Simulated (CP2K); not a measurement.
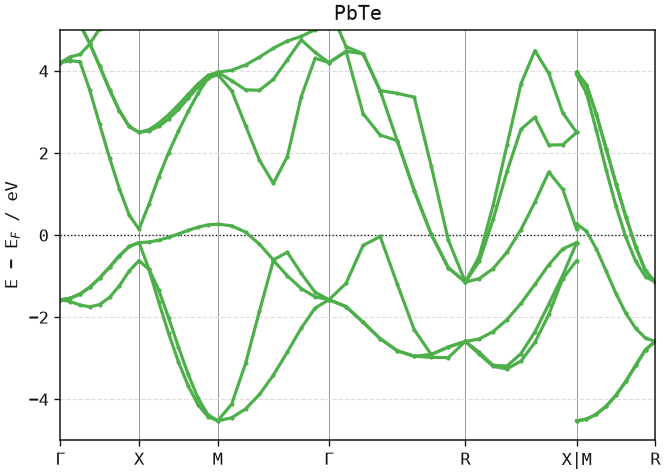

Band structure. Energies are counted from the Fermi level.

> What lattice type does the k path imply?

A simple cubic lattice: the path Γ–X–M–Γ–R–X|M–R runs through the special points of its Brillouin zone.

Input of the run:

```
&GLOBAL
  PROJECT tepb_bands
  RUN_TYPE ENERGY_FORCE
  PRINT_LEVEL LOW
&END GLOBAL
&FORCE_EVAL
  METHOD QS
  STRESS_TENSOR ANALYTICAL
  &DFT
    BASIS_SET_FILE_NAME BASIS_MOLOPT_UZH
    POTENTIAL_FILE_NAME POTENTIAL_UZH
    &MGRID
      CUTOFF 450
      REL_CUTOFF 60
      NGRIDS 5
    &END MGRID
    &QS
      METHOD GPW
      EPS_DEFAULT 1.0E-9
    &END QS
    &KPOINTS
      SCHEME MONKHORST-PACK 7 7 7
      GAMMA_CENTERED T
      SYMMETRY T
      SYMMETRY_BACKEND SPGLIB
    &END KPOINTS
    &SCF
      SCF_GUESS ATOMIC
      EPS_SCF 1.0E-6
      MAX_SCF 100
      ADDED_MOS 10
      CHOLESKY OFF
      EPS_EIGVAL 1.0E-7
      &DIAGONALIZATION ON
        ALGORITHM STANDARD
      &END DIAGONALIZATION
      &MIXING ON
        METHOD BROYDEN_MIXING
        ALPHA 0.4
        BETA 1.5
        NBUFFER 8
      &END MIXING
      &SMEAR ON
        METHOD FERMI_DIRAC
        ELECTRONIC_TEMPERATURE 116.05
      &END SMEAR
    &END SCF
    &XC
      &XC_FUNCTIONAL
        &GGA_X_PBE_SOL
        &END GGA_X_PBE_SOL
        &GGA_C_PBE_SOL
        &END GGA_C_PBE_SOL
      &END XC_FUNCTIONAL
    &END XC
    &PRINT
      &KPOINTS ON
      &END KPOINTS
      &MULLIKEN ON
      &END MULLIKEN
      &MO ON
        ENERGIES T
        OCCUPATION_NUMBERS T
        &EACH
          QS_SCF 0
        &END EACH
        ADD_LAST NUMERIC
      &END MO
      &BAND_STRUCTURE
        FILE_NAME bands.bs
        ADDED_MOS 2
        &KPOINT_SET
          UNITS B_VECTOR
          NPOINTS 8
          SPECIAL_POINT GAMMA 0.00000000 0.00000000 0.00000000
          SPECIAL_POINT X 0.00000000 0.50000000 0.00000000
          SPECIAL_POINT M 0.50000000 0.50000000 0.00000000
          SPECIAL_POINT GAMMA 0.00000000 0.00000000 0.00000000
          SPECIAL_POINT R 0.50000000 0.50000000 0.50000000
          SPECIAL_POINT X 0.00000000 0.50000000 0.00000000
        &END KPOINT_SET
        &KPOINT_SET
          UNITS B_VECTOR
          NPOINTS 8
          SPECIAL_POINT M 0.50000000 0.50000000 0.00000000
          SPECIAL_POINT R 0.50000000 0.50000000 0.50000000
        &END KPOINT_SET
      &END BAND_STRUCTURE
    &END PRINT
  &END DFT
  &SUBSYS
    &CELL
      A 4.0022870000 0.0000000000 0.0000000000
      B 0.0000000000 4.0022870000 0.0000000000
      C 0.0000000000 0.0000000000 4.0022870000
      PERIODIC XYZ
    &END CELL
    &COORD
      SCALED
      Pb  0.0000000000 0.0000000000 0.0000000000
      Te  0.5000000000 0.5000000000 0.5000000000
    &END COORD
    &KIND Pb
      BASIS_SET TZVP-MOLOPT-PBE-GTH-q4
      POTENTIAL GTH-PBE-q4
    &END KIND
    &KIND Te
      BASIS_SET TZVP-MOLOPT-PBE-GTH-q6
      POTENTIAL GTH-PBE-q6
    &END KIND
    &PRINT
      &ATOMIC_COORDINATES ON
      &END ATOMIC_COORDINATES
      &CELL ON
      &END CELL
      &SYMMETRY ON
      &END SYMMETRY
    &END PRINT
  &END SUBSYS
  &PRINT
    &FORCES ON
    &END FORCES
    &STRESS_TENSOR ON
    &END STRESS_TENSOR
  &END PRINT
&END FORCE_EVAL
```

System: CsCl-type PbTe, space group Pm-3m (No. 221), 2 atoms in the cell.

Level of theory: PBEsol, POTENTIAL_UZH Pb GTH-PBE-q4, Te GTH-PBE-q6; TZVP-MOLOPT-PBE-GTH basis, no spin polarisation, no spin-orbit coupling, 7×7×7 k mesh, Fermi-Dirac smearing of 0.01 eV; code CP2K.

> Does this material conduct, going by its bands?

A metal: bands cross the Fermi level along this path.

The potentials were made for another functional. The basis of atomic orbitals isn't converged, which shifts gaps and empty levels. Spin-orbit coupling is left out, which matters for Pb and Te. The usual form of PbTe is rocksalt. Bands are joined in order of energy, so crossings between the computed points show as kinks or gaps.

Cost: the PBEsol band structure behind this (2 atoms in its input) needed 7.7 s of wall time on one thread of Arm Neoverse V1. Command: `OMP_NUM_THREADS=1 cp2k.psmp -i tepb_bands.inp -o tepb_bands.out`. The host was shared with other jobs, which can slow a run.
